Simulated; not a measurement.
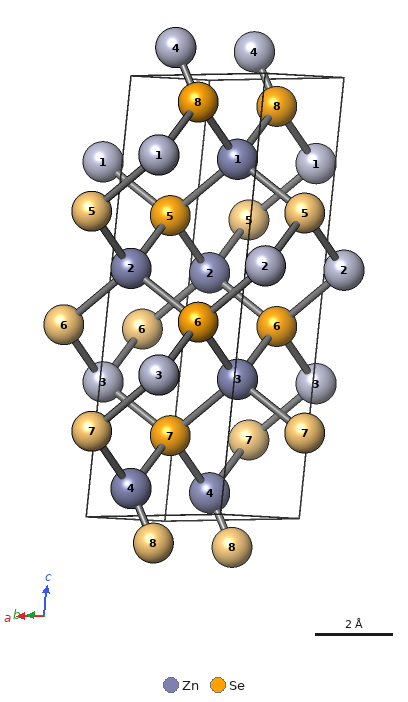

**Figure 1.** The input geometry (ball-and-stick view of the cell of the calculation, set on other vectors, seen at an oblique angle; neighbours outside the cell are drawn fainter; atoms are numbered from 1 in the order of the input). An atom can appear more than once, as a periodic image. Near neighbours in the periodic cell (some may lie outside the picture): Zn has 4 Se at 2.48 Å; Zn has 3 Se at 1.58 to 2.48 Å; Se has 4 Zn at 2.48 Å; Se has 3 Zn at 1.58 to 2.48 Å.

# Single-point calculation of ZnSe

ZnSe (8 atoms in the cell), computed with DFT PBE, scalar-relativistic, plane waves, PAW, PAW set soft_1, no spin polarisation.

The structure derives from an entry of the Crystallography Open Database. Figures and captions count atoms from 1; the log counts them from 0 in places.

Input file:
```yaml
crystal:
  lattice:
    - [-2.8658331102, -2.8658331102, 0.0]
    - [2.8658331102, -2.8658331102, 0.0]
    - [0.9552777034, -0.9552777034, 11.4633324407]
  atoms:
    - { symbol: Zn, position: [0.5, 0.4375, 0.1875] }
    - { symbol: Zn, position: [0.0, -0.1458333333, 0.4375] }
    - { symbol: Zn, position: [0.5, 0.2708333333, 0.6875] }
    - { symbol: Zn, position: [0.0, -0.3125, 0.9375] }
    - { symbol: Se, position: [0.5, -0.1041666667, 0.3125] }
    - { symbol: Se, position: [0.0, 0.3125, 0.5625] }
    - { symbol: Se, position: [0.5, -0.2708333333, 0.8125] }
    - { symbol: Se, position: [0.0, 0.4791666667, 0.0625] }
basis:
  ecutwfc: 520.0
kpoints:
  mp_grid: { grid: [7, 7, 3] }
hamiltonian:
  xc: pbe
  pseudopotentials: { kind: paw, paw: { folder: soft_1 } }
scf:
  occupations: { method: gaussian, width: 0.05 }
output:
  forces: true
  stress: true
  eigenvalues: true
  write_density: true
  write_potential: true
  elf: true
  volumetric_format: npy
```

Machine: 2 threads of Intel Xeon @ 2.70GHz, 189 GiB of memory available, shared host.

Launch command:
```bash
dft run input.yaml --threads 2 --pin off --max-ram 4096MiB --backend cpu --events-out ev --progress --plain --runs-dir out
```

The program's output:
```
Engine: dft, x86_64-unknown-linux-gnu
Pseudopotentials: kind: paw
Pseudopotential: Zn, paw, valence charge 12, recommended cutoff 420 eV (normal), [file]
Pseudopotential: Se, paw, valence charge 16, recommended cutoff 420 eV (normal), [file]
Functional definition: PBE
  parameter kappa = 0.804
  parameter beta = 0.06672455060314922
  exchange = pbe_x(kappa = kappa, mu = beta*pi^2/3)
  correlation = pbe_c(beta = beta)
Crystal: 8 atoms, lattice volume = 188.297 Å³
Basis set: ecut = 520 eV, 5091 PW (Γ), exchange–correlation on 64×64×180 points (8 copies of the dense FFT grid, shifted against one another)
Bands: 68, of which v1, the nominal top of the filled ones, is band 56 counted from 1 (55 counted from 0)
Symmetry: 2 space group operations
Space group: Pm (ITA 6), of the structure as read, at distance tolerance 5.7e-5 Å
k-points: 44 of 147 (time reversal used)
Non-local potential: Zn, projectors of the file, l = 0: 2, l = 1: 2, l = 2: 3, l = 3: 1
Non-local potential: Se, projectors of the file, l = 0: 2, l = 1: 2, l = 2: 3, l = 3: 1
PAW form: soft (Blöchl's): semilocal exchange-correlation on the pseudo side does not see the compensation charge
PAW one-centre angular grid: Zn, 590 points (default); XC on 64 Gauss nodes
PAW one-centre angular grid: Se, 590 points (default); XC on 64 Gauss nodes
Initial density: superposition of atomic densities (chi_scale 0.1, normalization cell, long waves kept (reshape's long-wave potential 0.00 eV rms))
Initial wavefunctions: pseudopotential atomic-orbital guess
Functional: x = pbe(κ = 0.804, μ = 0.2195149727645171), c = pbe(β = 0.06672455060314922)
SCF iter   1: F=—  HF=-35150.320380 eV  |F-HF|=—  |Δ(HF+E_count)|=         —  Δρ=6.14e-2  dr2=4.31e0  ethr=3.10e-3  ⟨swp⟩=7.5  Hψ=13767  notcnv=0  defer=9
preconditioner: auto → Resta (q_TF=auto, 2.502 Å⁻¹)  ε∞=4.5  [insulator: Δε(μ)=1.109 eV  Ē_g=12.210 eV  σ=0.050 eV  W_gap=1.00  n_scr=52 (ndim 8)  ℏωp=23.0 eV  f_vac=0.091  D(μ)=0.00/eV (n_scr^D=0)  ε∞_Penn≈4.5]
SCF iter   2: F=—  HF=-35149.257081 eV  |F-HF|=—  |Δ(HF+E_count)|=    1.06e0  Δρ=1.90e-2  dr2=4.84e-1  ethr=3.10e-3  ⟨swp⟩=2.9  Hψ=5319  notcnv=0  defer=273
SCF iter   3: F=—  HF=-35149.071459 eV  |F-HF|=—  |Δ(HF+E_count)|=   1.86e-1  Δρ=1.29e-2  dr2=2.25e-1  ethr=4.32e-4  ⟨swp⟩=3.0  Hψ=5487  notcnv=0  defer=270
SCF iter   4: F=—  HF=-35149.038633 eV  |F-HF|=—  |Δ(HF+E_count)|=   3.28e-2  Δρ=4.92e-3  dr2=2.92e-2  ethr=2.01e-4  ⟨swp⟩=3.1  Hψ=4778  notcnv=0  defer=270
SCF iter   5: F=—  HF=-35149.048879 eV  |F-HF|=—  |Δ(HF+E_count)|=   1.02e-2  Δρ=1.89e-3  dr2=5.19e-3  ethr=2.60e-5  ⟨swp⟩=2.8  Hψ=6262  notcnv=0  defer=270
SCF iter   6: F=—  HF=-35149.046393 eV  |F-HF|=—  |Δ(HF+E_count)|=   2.49e-3  Δρ=1.03e-3  dr2=1.29e-3  ethr=4.64e-6  ⟨swp⟩=2.8  Hψ=5759  notcnv=0  defer=270
SCF iter   7: F=—  HF=-35149.046725 eV  |F-HF|=—  |Δ(HF+E_count)|=   3.33e-4  Δρ=3.40e-4  dr2=2.53e-4  ethr=1.15e-6  ⟨swp⟩=2.0  Hψ=4323  notcnv=0  defer=270
SCF iter   8: F=—  HF=-35149.047006 eV  |F-HF|=—  |Δ(HF+E_count)|=   2.81e-4  Δρ=2.11e-4  dr2=7.03e-5  ethr=2.26e-7  ⟨swp⟩=2.9  Hψ=5940  notcnv=0  defer=270
SCF iter   9: F=—  HF=-35149.047043 eV  |F-HF|=—  |Δ(HF+E_count)|=   3.70e-5  Δρ=6.68e-5  dr2=6.51e-6  ethr=6.27e-8  ⟨swp⟩=2.9  Hψ=5646  notcnv=0  defer=270
SCF iter  10: F=—  HF=-35149.047051 eV  |F-HF|=—  |Δ(HF+E_count)|=   7.77e-6  Δρ=5.99e-5  dr2=3.52e-6  ethr=5.81e-9  ⟨swp⟩=2.9  Hψ=5170  notcnv=0  defer=270
SCF iter  11: F=—  HF=-35149.047052 eV  |F-HF|=—  |Δ(HF+E_count)|=   7.56e-7  Δρ=1.93e-5  dr2=4.50e-7  ethr=3.14e-9  ⟨swp⟩=2.0  Hψ=4161  notcnv=0  defer=270
SCF iter  12: F=-35149.047053 eV  HF=-35149.047052 eV  |F-HF|=1.20e-7  |Δ(HF+E_count)|=   5.59e-7  Δρ=7.45e-6  dr2=9.03e-8  ethr=8.93e-11  ⟨swp⟩=18.7  Hψ=32240  notcnv=0
SCF 1 converged in 12 iterations: F = -35149.047053 eV  dr2 = 9.03e-8
  greatest PAW one-centre occupation: 1.000 electrons in one spin orbital (limit 2), on the Se atom at site 7 (counted from 0), in its partial waves of l = 2
```

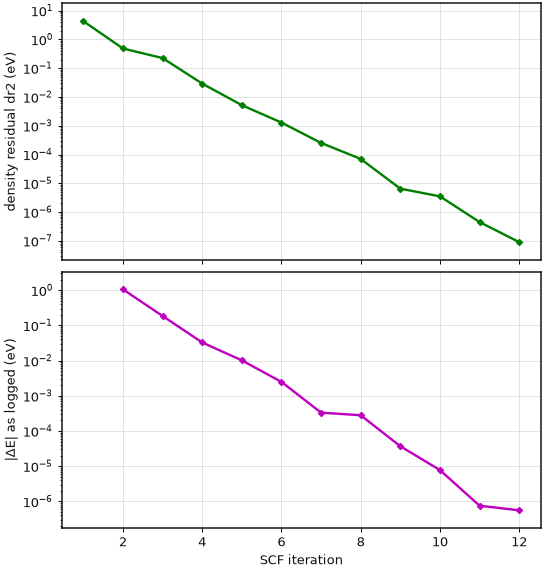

**Figure 2.** Convergence of the self-consistent field: density residual dr2 and size of the energy change against the SCF iteration. The residual falls at every step.

```
SCF converged after 12 iterations
Free energy (F): -35149.047053 eV
Harris-Foulkes:  -35149.047052 eV  (|F-HF|=1.20e-7)
Internal energy: -35149.047053 eV  (E = F + TS)
E sigma→0 (E₀):  -35149.047053 eV
Fermi energy:    6.806829 eV
--- Per-component energies (eV) ---
  E_band       = -1625.729751
  E_kinetic    = 1043.739777
  E_local      = -20268.219513  (includes V_loc(G=0)·N_el)
  E_nonlocal   = 1875.740104
  E_hartree    = 9369.044454
  E_xc         = -657.218062
  E_vxc        = -569.289246  (∫ρ·V_xc dr)
  E_paw        = -16118.788069  (= ΣΔE_a)
  E_vpaw       = -2445.775584  (= ΣTr[D̂ρ^β])
  E_aug_tail   = 0.000357  (compensation charges beyond the density's cutoff)
  E_ewald      = -10393.346101
  E_smearing   = -0.000000  (= −TS)
  E_closure    = -0.000000  (closes the sum)
  Σ components = -35149.047053   (vs F -35149.047053, Δ=0.00e0)
--- Forces (eV/Å), atoms counted from 1 ---
  atom   1  Zn    -0.01119435     0.01119435     0.11581300
  atom   2  Zn    -0.00569977     0.00569977    -0.00363290
  atom   3  Zn    -0.05993717     0.05993717    -0.11685648
  atom   4  Zn    11.90171269   -11.90171269   -36.46779634
  atom   5  Se     0.01409399    -0.01409399     0.01263811
  atom   6  Se     0.03081500    -0.03081500     0.00963029
  atom   7  Se     0.36695005    -0.36695005    -0.69804794
  atom   8  Se   -12.23673946    12.23673946    37.14828431
  max |Σ_I F_I| component: 3.20e-5 eV/Å
--- Stress (GPa, compression-positive) ---
        5.318674      -4.967317     -15.278527
       -4.967317       5.318674      15.278527
      -15.278527      15.278527      46.735166
  P = ⅓ Tr σ = 19.1242 GPa (191.242 kbar)
--- Band table (eV; the first three rows and the last of 44) ---
  k-point 0: bands = ["-41.5927", "-41.3838", "-41.3332", "-41.1060", "-41.1059", "-40.7435", "-40.7398", "-40.7322", "-40.7308", "-40.7249", "-40.6897", "-40.6896", "-40.6885", "-40.6862", "-40.6849", "-40.6806", "-40.6800", "-40.6797", "-40.6766", "-40.6762", "-8.3599", "-6.8092", "-6.5518", "-6.1209", "-2.9669", "-2.8731", "-2.6323", "-1.6857", "-1.6302", "-0.3377", "-0.3239", "-0.3086", "-0.3005", "-0.2560", "-0.2510", "-0.2284", "-0.1424", "-0.1334", "-0.0836", "0.0007", "0.0048", "0.0163", "0.0499", "0.0909", "1.2454", "3.0537", "3.3165", "3.6024", "4.2465", "4.4879", "4.6637", "4.9940", "5.5478", "5.8164", "6.1270", "6.2174", "7.3962", "9.1312", "9.5954", "9.6361", "9.8842", "10.1064", "10.8818", "11.6381", "11.6888", "12.5460", "13.4831", "13.9433"]
  k-point 1: bands = ["-41.5927", "-41.3838", "-41.3332", "-41.1060", "-41.1059", "-40.7435", "-40.7398", "-40.7322", "-40.7308", "-40.7249", "-40.6897", "-40.6896", "-40.6885", "-40.6862", "-40.6849", "-40.6806", "-40.6800", "-40.6797", "-40.6766", "-40.6762", "-8.3591", "-6.8439", "-6.4897", "-6.1493", "-2.9669", "-2.8733", "-2.6338", "-1.6856", "-1.6302", "-0.3384", "-0.3144", "-0.3085", "-0.3069", "-0.2526", "-0.2373", "-0.2358", "-0.1409", "-0.1407", "-0.0845", "0.0020", "0.0048", "0.0163", "0.0424", "0.0499", "1.5162", "2.2954", "3.6587", "4.1087", "4.2208", "4.3691", "4.7561", "5.1386", "5.4204", "5.4718", "6.0062", "6.0301", "8.1152", "9.0542", "9.3140", "9.5682", "9.7866", "10.1846", "10.9154", "11.4817", "11.9612", "12.5946", "12.9801", "13.8641"]
  k-point 2: bands = ["-41.5927", "-41.3838", "-41.3332", "-41.1060", "-41.1059", "-40.7435", "-40.7398", "-40.7322", "-40.7308", "-40.7249", "-40.6897", "-40.6896", "-40.6885", "-40.6862", "-40.6849", "-40.6805", "-40.6800", "-40.6797", "-40.6766", "-40.6762", "-8.3357", "-6.7415", "-6.4974", "-6.1095", "-2.9665", "-2.8743", "-2.6159", "-1.6781", "-1.6328", "-0.3140", "-0.3067", "-0.2950", "-0.2944", "-0.2487", "-0.2407", "-0.2155", "-0.1440", "-0.1239", "-0.0723", "-0.0035", "0.0054", "0.0138", "0.0427", "0.1238", "1.2887", "2.6789", "3.0292", "3.6856", "3.8077", "4.3936", "4.7027", "4.9568", "5.0957", "5.3441", "5.9395", "6.1715", "8.1837", "9.2740", "9.6644", "9.8834", "10.4572", "10.5844", "11.3290", "11.7581", "12.0032", "12.2716", "13.1860", "13.5864"]
  k-point 43: bands = ["-41.5926", "-41.3839", "-41.3331", "-41.1061", "-41.1056", "-40.7432", "-40.7398", "-40.7323", "-40.7309", "-40.7248", "-40.6898", "-40.6897", "-40.6882", "-40.6861", "-40.6850", "-40.6803", "-40.6800", "-40.6798", "-40.6767", "-40.6761", "-8.0588", "-6.1309", "-6.0024", "-5.9718", "-2.9277", "-2.8755", "-2.3580", "-1.6564", "-1.6220", "-0.2466", "-0.2345", "-0.1910", "-0.1524", "-0.1319", "-0.1278", "-0.1028", "-0.0699", "-0.0470", "0.0114", "0.0253", "0.0309", "0.0450", "0.1897", "0.2258", "1.4071", "1.4970", "1.6322", "1.8637", "2.9679", "3.4561", "3.5654", "3.8112", "4.0446", "4.1103", "4.3371", "4.6180", "9.2412", "9.5592", "9.8686", "10.0741", "10.3383", "10.6293", "11.4230", "12.2273", "13.2767", "14.1410", "14.5796", "14.7137"]
```

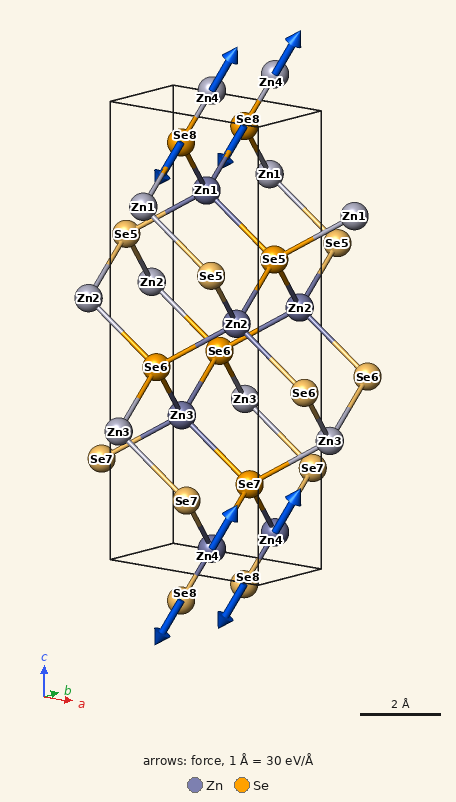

**Figure 3.** Forces on the atoms as blue arrows (ball-and-stick view of the cell of the calculation, set on other vectors, seen slightly off an axis; neighbours outside the cell are drawn fainter; atoms are numbered from 1 in the order of the input); the smallest are left out. The largest act on Se8 (40.98 eV/Å); Zn4 (40.16 eV/Å). The geometry is not a stationary point of this energy.

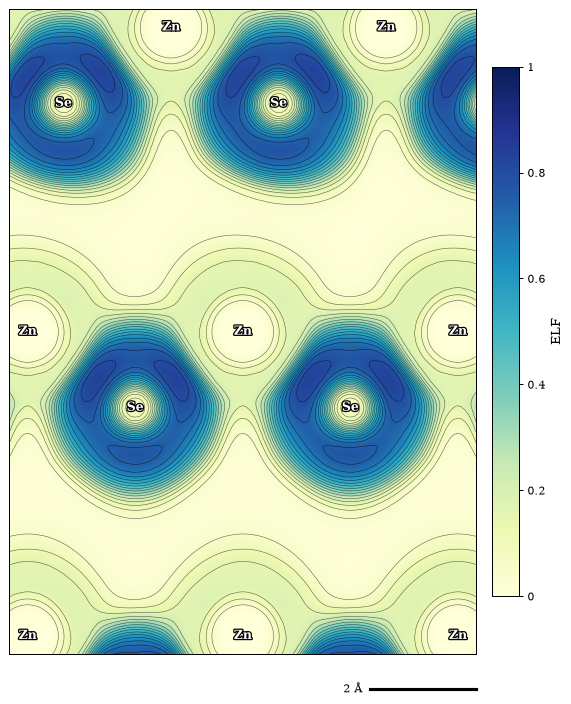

**Figure 4.** ELF on the (010) plane of the conventional cell. The section cuts through Zn and Se sites. The fields are those of the smooth PAW valence density.

Summary:

```tsv
quantity	value
outcome	converged
space group (tolerance 0.01 Å)	Pm (6)
electrons treated	112
free energy	−35149.0471 eV
Fermi energy	6.807 eV
gap on the k-point mesh	1.18 eV
pressure	19.12 GPa
largest force (length of the vector)	40.981 eV/Å
wall time	74 s (CPU time 2.4 min)
peak memory	0.89 GiB
```
